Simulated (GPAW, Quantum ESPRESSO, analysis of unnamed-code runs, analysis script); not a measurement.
## B_Al in AlP (F-43m): levels and formation energies (Quantum ESPRESSO)

Aim: transition levels and formation energies of B_Al in AlP (F-43m), from a cell of 54 host atoms with 1 Al taken out and 1 B put in.

Calculated with Quantum ESPRESSO 7.5; Quantum ESPRESSO plane-wave DFT, PBEsol, GBRV 1.5 PBEsol potentials.

## 1. The starting structure

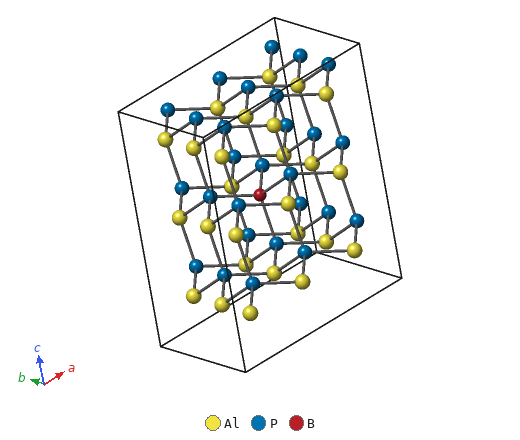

Start, viewed slightly off an axis; aluminium yellow, phosphorus blue, boron red.

The cell holds 54 atoms: 26 Al, 27 P and 1 B. Its edges and angles: a = 11.598 Å, b = 11.598 Å, c = 11.598 Å, α = 60.0°, β = 60.0°, γ = 60.0°. It derives from AlP (space group F-43m). Nearest the centre at fractional (0.333, 0.667, 0.667): B35 at 0.00 Å, P30 at 2.37 Å, P34 at 2.37 Å, P18 at 2.37 Å, P36 at 2.37 Å, Al47 at 3.87 Å, Al51 at 3.87 Å, Al53 at 3.87 Å.

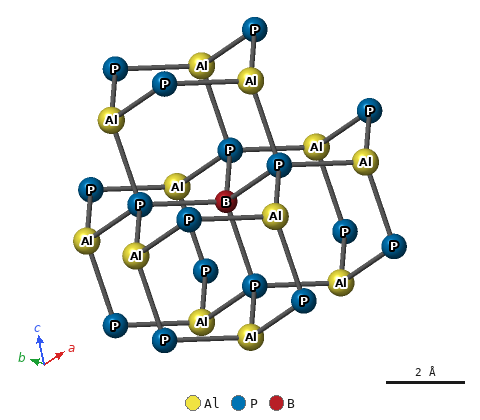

The atoms within 5 Å of the centre.

Coordinates:

```xyz
54
Lattice="0.0000 8.2014 8.2014 8.2014 0.0000 8.2014 8.2014 8.2014 0.0000" Properties=species:S:1:pos:R:3 pbc="T T T"
Al    0.0000    0.0000    0.0000
P     1.3669    1.3669    1.3669
Al    2.7338    2.7338    0.0000
P     4.1007    4.1007    1.3669
Al    5.4676    5.4676    0.0000
P     6.8345    6.8345    1.3669
Al    2.7338    0.0000    2.7338
P     4.1007    1.3669    4.1007
Al    5.4676    2.7338    2.7338
P     6.8345    4.1007    4.1007
Al    8.2014    5.4676    2.7338
P     9.5683    6.8345    4.1007
Al    5.4676    0.0000    5.4676
P     6.8345    1.3669    6.8345
Al    8.2014    2.7338    5.4676
P     9.5683    4.1007    6.8345
Al   10.9352    5.4676    5.4676
P    12.3020    6.8345    6.8345
Al    0.0000    2.7338    2.7338
P     1.3669    4.1007    4.1007
Al    2.7338    5.4676    2.7338
P     4.1007    6.8345    4.1007
Al    5.4676    8.2014    2.7338
P     6.8345    9.5683    4.1007
Al    2.7338    2.7338    5.4676
P     4.1007    4.1007    6.8345
Al    5.4676    5.4676    5.4676
P     6.8345    6.8345    6.8345
Al    8.2014    8.2014    5.4676
P     9.5683    9.5683    6.8345
Al    5.4676    2.7338    8.2014
P     6.8345    4.1007    9.5683
Al    8.2014    5.4676    8.2014
P     9.5683    6.8345    9.5683
B    10.9352    8.2014    8.2014
P    12.3020    9.5683    9.5683
Al    0.0000    5.4676    5.4676
P     1.3669    6.8345    6.8345
Al    2.7338    8.2014    5.4676
P     4.1007    9.5683    6.8345
Al    5.4676   10.9352    5.4676
P     6.8345   12.3020    6.8345
Al    2.7338    5.4676    8.2014
P     4.1007    6.8345    9.5683
Al    5.4676    8.2014    8.2014
P     6.8345    9.5683    9.5683
Al    8.2014   10.9352    8.2014
P     9.5683   12.3020    9.5683
Al    5.4676    5.4676   10.9352
P     6.8345    6.8345   12.3020
Al    8.2014    8.2014   10.9352
P     9.5683    9.5683   12.3020
Al   10.9352   10.9352   10.9352
P    12.3020   12.3020   12.3020
```

Screening for the image-charge correction: ε∞ = 8.58, ε0 = 10.80, from a response run on this crystal (DFPT, PBEsol, ph.x of Quantum ESPRESSO) at that run's own cell.

The cell's shortest repeat is 11.6 Å.

## 2. Quantum ESPRESSO: the charge states

Each charge needs its own total energy at its own relaxed structure. The first state starts from small random displacements of the atoms near the defect, and the others from the structure of a charge already relaxed. A uniform background keeps charged cells neutral.

Method: Quantum ESPRESSO plane-wave DFT, PBEsol, GBRV 1.5 PBEsol potentials. One state in full; the table below says how the others differ.

pw.in reads:

```
&CONTROL
  calculation = 'relax'
  prefix = 'pwscf'
  outdir = './tmp'
  pseudo_dir = './pseudo'
  tprnfor = .true.
  disk_io = 'low'
  nstep = 70
  forc_conv_thr = 0.00097
  etot_conv_thr = 0.0001
/
&SYSTEM
  ibrav = 0
  nat = 54
  ntyp = 3
  ecutwfc = 40
  ecutrho = 324
  nbnd = 113
  occupations = 'fixed'
  nspin = 2
  starting_magnetization(1) = 0.1667
  starting_magnetization(2) = 0.1
  starting_magnetization(3) = 0.1667
  tot_magnetization = 1
  tot_charge = -1
  nosym = .true.
/
&ELECTRONS
  conv_thr = 5d-08
  electron_maxstep = 100
  mixing_beta = 0.3
/
&IONS
  ion_dynamics = 'bfgs'
/
ATOMIC_SPECIES
Al    26.9815 al_pbesol_v1.uspp.F.UPF
P     30.9738 p_pbesol_v1.5.uspp.F.UPF
B     10.8100 b_pbesol_v1.4.uspp.F.UPF
CELL_PARAMETERS angstrom
   0.0000000000    8.2013631476    8.2013631476
   8.2013631476    0.0000000000    8.2013631476
   8.2013631476    8.2013631476    0.0000000000
ATOMIC_POSITIONS crystal
Al    -0.0001363618    0.0000298800    0.0000239061
P      0.0835567153    0.0832839019    0.0833465857
[... 2 atom lines left out ...]
Al     0.0053876791   -0.0053305006    0.6666484414
[... 12 atom lines left out ...]
P      0.1129356410    0.7403223826    0.7409319829
[... 4 atom lines left out ...]
Al     0.3330646045   -0.0051968523    0.6662147007
[... 1 atom line left out ...]
Al     0.3330137391    0.3390297492   -0.0054528308
[... 4 atom lines left out ...]
P      0.4066432723    0.4468395108    0.7402408386
Al     0.3332874834    0.6666768829   -0.0060280189
[... 2 atom lines left out ...]
P      0.4065103998    0.7405228210    0.4465516269
B      0.3325018783    0.6665126181    0.6662311707
P      0.4063269767    0.7399776093    0.7390977402
[... 10 atom lines left out ...]
Al     0.6609152266    0.3390817208    0.6665027540
[... 3 atom lines left out ...]
Al     0.6608562205    0.6665132082    0.3391730801
[... 1 atom line left out ...]
Al     0.6611601411    0.6665615648    0.6662938070
P      0.7509154214    0.7493418698    0.7493539205
K_POINTS crystal
1
0.25 0.25 0.25 1.0
```

pp_potential.in reads:

```
&INPUTPP
  prefix = 'pwscf'
  outdir = './tmp'
  filplot = 'potential.dat'
  plot_num = 11
/
&PLOT
  nfile = 1
  filepp(1) = 'potential.dat'
  iflag = 3
  output_format = 6
  fileout = 'potential.cube'
/
```

Command:

```bash
$ OMP_NUM_THREADS=1 mpirun -n 4 pw.x -in pw.in > pw.out
$ OMP_NUM_THREADS=1 mpirun -n 4 pp.x -in pp_potential.in > pp_potential.out
```

The program printed:

```text
[shortened: banners, details of potentials and solvers, and blank lines are left out]
     Message from routine setup:
     the system is metallic, specify occupations
     bravais-lattice index     =            0
     lattice parameter (alat)  =      21.9179  a.u.
     unit-cell volume          =    7445.3432 (a.u.)^3
     number of atoms/cell      =           54
     number of atomic types    =            3
     number of electrons       =       217.00 (up: 109.00, down: 108.00)
     number of Kohn-Sham states=          113
     kinetic-energy cutoff     =      40.0000  Ry
     charge density cutoff     =     324.0000  Ry
     scf convergence threshold =      5.0E-08
     mixing beta               =       0.3000
     number of iterations used =            8  plain     mixing
     energy convergence thresh.=      1.0E-04
     force convergence thresh. =      9.7E-04
     Exchange-correlation= SLA  PW   PSX  PSC
                           (   1   4  10   8   0   0   0)
     nstep                     =           70
     crystal axes: (cart. coord. in units of alat)
               a(1) = (   0.000000   0.707107   0.707107 )
               a(2) = (   0.707107   0.000000   0.707107 )
               a(3) = (   0.707107   0.707107   0.000000 )
     PseudoPot. # 1 for Al read from file:
     al_pbesol_v1.uspp.F.UPF
     Pseudo is Ultrasoft + core correction, Zval =  3.0
[...]
PseudoPot. # 2 for P  read from file:
     p_pbesol_v1.5.uspp.F.UPF
     Pseudo is Ultrasoft + core correction, Zval =  5.0
[...]
PseudoPot. # 3 for B  read from file:
     b_pbesol_v1.4.uspp.F.UPF
[...]
energy             old  =    -598.8382370291 Ry
     energy             new  =    -598.8383677574 Ry
     CASE: energy            _new < energy            _old
     new trust radius        =       0.0030136211 bohr
[...]
ATOMIC_POSITIONS (crystal)
Al              -0.0001326643       -0.0002061663       -0.0002170887
[...]
Self-consistent Calculation
     iteration #  1     ecut=    40.00 Ry     beta= 0.30
     total energy              =    -598.83839127 Ry
     estimated scf accuracy    <       0.00001296 Ry
     total magnetization       =     1.00 Bohr mag/cell
[...]
iteration #  9     ecut=    40.00 Ry     beta= 0.30
[...]
k = 0.1768 0.1768 0.1768 ( 31782 PWs)   bands (ev):
    -6.6784  -6.1550  -5.8020  -5.5908  -5.5907  -5.4806  -5.3861  -5.3860
[...]
k = 0.1768 0.1768 0.1768 ( 31782 PWs)   bands (ev):
    -6.6449  -6.1287  -5.7867  -5.5785  -5.5784  -5.4719  -5.3750  -5.3749
[...]
highest occupied, lowest unoccupied level (ev):     6.6792    6.8427
!    total energy              =    -598.83839468 Ry
     estimated scf accuracy    <          1.6E-10 Ry
[...]
total magnetization       =     1.00 Bohr mag/cell
     absolute magnetization    =     1.11 Bohr mag/cell
     convergence has been achieved in   9 iterations
     Forces acting on atoms (cartesian axes, Ry/au):
     atom    1 type  1   force =     0.00034434    0.00006561    0.00007602
[...]
Total force =     0.002643     Total SCF correction =     0.000026
[...]
bfgs converged in   8 scf cycles and   7 bfgs steps
[...]
End of BFGS Geometry Optimization
     Final energy             =    -598.8383946842 Ry
[...]
ATOMIC_POSITIONS (crystal)
Al              -0.0001326643       -0.0002061663       -0.0002170887
[...]
JOB DONE.
```

Run time: 25 min. Hardware: 4 MPI ranks of Arm Neoverse V1, shared host; peak memory 4 GiB.

The runs, on 4 MPI ranks of Arm Neoverse V1, shared host:

| charge | moment held (μB) | k-points | occupations | outcome | force calls | largest force component (eV/Å) | time |
| --- | --- | --- | --- | --- | --- | --- | --- |
| 0 | no spin | one point at (¼, ¼, ¼) | fixed | converged | 12 | 0.023 | 17 min |
| 0 | no spin | 2×2×2 shifted by half a step | fixed | converged | 1 | 0.078 | 5.5 min |
| −1 | 1 | one point at (¼, ¼, ¼) | fixed | converged | 8 | 0.012 | 25 min |
| −1 | 1 | 2×2×2 shifted by half a step | fixed | converged | 1 | 0.18 | 13 min |
| +1 | 1 | one point at (¼, ¼, ¼) | fixed | not converged | - | - | 22 min |
| +1 | 1 | one point at (¼, ¼, ¼) | 0.01 eV wide | converged | 4 | 0.013 | 10 min |
| +1 | 1 | 2×2×2 shifted by half a step | 0.01 eV wide | timeout | - | - | 8.8 min |

## 3. Corrections and levels

A charged cell interacts with its periodic copies and the background. The energy of a point charge, screened by the host's static dielectric constant, removes the leading part. The potential at far atoms (Gaussian weight of 0.7 Å), less the host's and less the model's, gives a shift, which enters times the charge.

The host is the defect-free supercell at the same k-points; band edges come from the unit cell, dense mesh. Chemical potentials: Al (fcc), B (alpha-rhombohedral (B12)) and P (black phosphorus), in the same program.

Quantum ESPRESSO, by state, in eV:

```csv
charge,moment (μB),"energy over the host, electrons at the valence top",point-charge term,shift at far sites,its spread,correction
0,0,5.966,0.000,-0.017,0.017,0.000
−1,1,7.653,0.186,0.055,0.016,0.131
```

Potentials at atomic sites for charge −1, some of the atoms:

```
atom  distance from the model charge, at the starting site (Å)  potential less the host's (eV)  point-charge model (eV)
 P36                                                     2.062                          -0.154                    0.285
 P18                                                     2.075                          -0.222                    0.281
Al25                                                     3.779                          -0.028                    0.017
Al21                                                     3.781                          -0.027                    0.017
Al13                                                     3.782                          -0.027                    0.017
Al33                                                     3.795                          -0.034                    0.016
  P8                                                     4.521                          -0.004                   -0.027
 P28                                                     4.528                          -0.025                   -0.027
 P52                                                     4.533                          -0.052                   -0.028
 P22                                                     4.534                          -0.052                   -0.028
 Al1                                                     5.464                          -0.040                   -0.063
 Al7                                                     5.469                          -0.020                   -0.063
 P24                                                     5.949                           0.017                   -0.052
 P20                                                     5.953                           0.009                   -0.052
Al49                                                     6.693                          -0.005                   -0.063
 Al9                                                     6.695                          -0.010                   -0.063
 P44                                                     7.098                          -0.009                   -0.077
 P38                                                     7.099                          -0.021                   -0.077
```

Levels between the charges obtained, the lowest state of each, in eV from the valence top:

```csv
level,corrected,uncorrected
(0/−1),1.818,1.687
```

Limit set by the element alone; other compounds of these elements are not counted. Chemical potentials from the elements' reference states: Al 0.00 eV, P -1.14 eV, B 0.00 eV. Formation energies (Al-rich), with the Fermi level at the valence top and at the conduction bottom (gap 1.45 eV):

```csv
charge,at valence top (eV),at conduction bottom (eV),correction included (eV)
0,1.78,1.78,0.00
−1,3.60,2.15,0.13
```

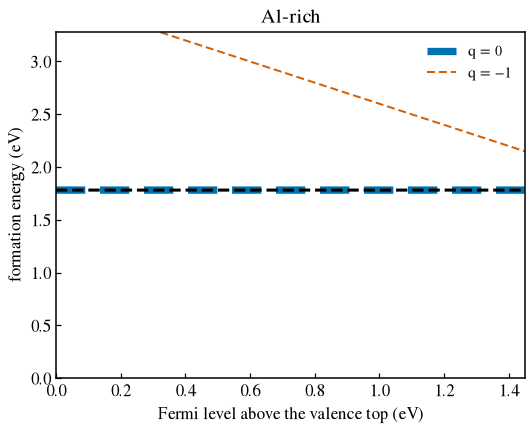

Formation energy against Fermi level; the thick line follows the lowest charge state.

Limit set by the element alone; other compounds of these elements are not counted. Chemical potentials from the elements' reference states: P 0.00 eV, Al -1.14 eV, B 0.00 eV. Formation energy by charge state (P-rich; gap 1.45 eV):

| charge | at valence top (eV) | at conduction bottom (eV) | correction included (eV) |
| --- | --- | --- | --- |
| 0 | 0.64 | 0.64 | 0.00 |
| −1 | 2.46 | 1.01 | 0.13 |

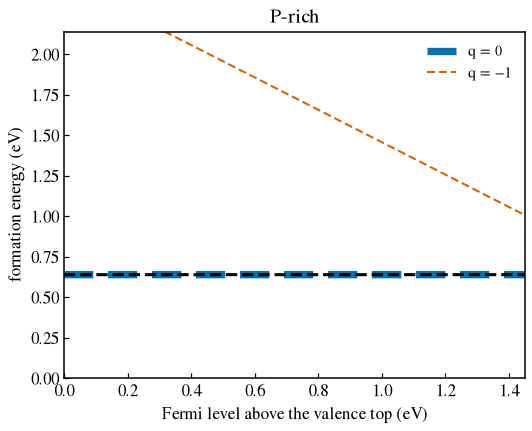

Formation energy against Fermi level; the thick line follows the lowest charge state.

## 4. What came out

```yaml
gap_of_the_host: 1.45 eV
formation_energy_at_charge_0_fermi_level_at_the_valence_top_the_exchanged_atoms_from_their_elements: 1.78 eV
```

What this shows: With Quantum ESPRESSO, B_Al has no stable level inside the gap between charges −1 and 0 (the lowest state changes at (0/−1) 1.82 eV), in a gap of 1.45 eV. The largest correction, 0.131 eV at charge −1, is 0.186 eV from the point charge and -0.055 eV from the shift. Of the steps between neighbouring charges, (0/−1) (1.82 eV) lies outside the gap. Where such a step puts a carrier into a host band, it costs more at these k-points than at the band edge (no band-filling term is applied), and its value means little; where the carrier stays bound, the too small gap or a large relaxation puts the step outside. At charge −1 the highest filled level, taken at these k-points, reaches the height of the host's conduction bottom or passes it, so a bound state there is at best a resonance with the band. At the relaxations' single k-point the defect-free supercell missed the unit cell's energy by 0.09 eV an atom, so the energies were taken again on a 2×2×2 mesh, where forces reach 0.18 eV/Å: the structures are not quite minima there. The foreign element is taken from its own standard phase; compounds that it forms with the host's elements would lower its chemical potential, for oxides and fluorides by several eV, and raise these energies as much. Keep in mind: PBEsol makes the gap too small and tends to spread out bound carriers; force components of up to 0.18 eV/Å remain in a run at the final settings.

[Logs are printed without paths, hosts, clocks, repeated set-up lines and the standing remarks that a program may print on its own settings, such as how far it seeks lower states.]

[Hosts, paths, dates, database ids (printed as entryN), source tags and the programs' standing remarks are cut or masked in the printed files.]

[Where a table of states has a column of steps, it counts the stored structures, which are thinned; the runs took as many ionic steps or more.]

[For some hosts the program warned that the k-mesh of the response run may be too coarse for force constants and the static dielectric constant; such warnings are not shown here.]
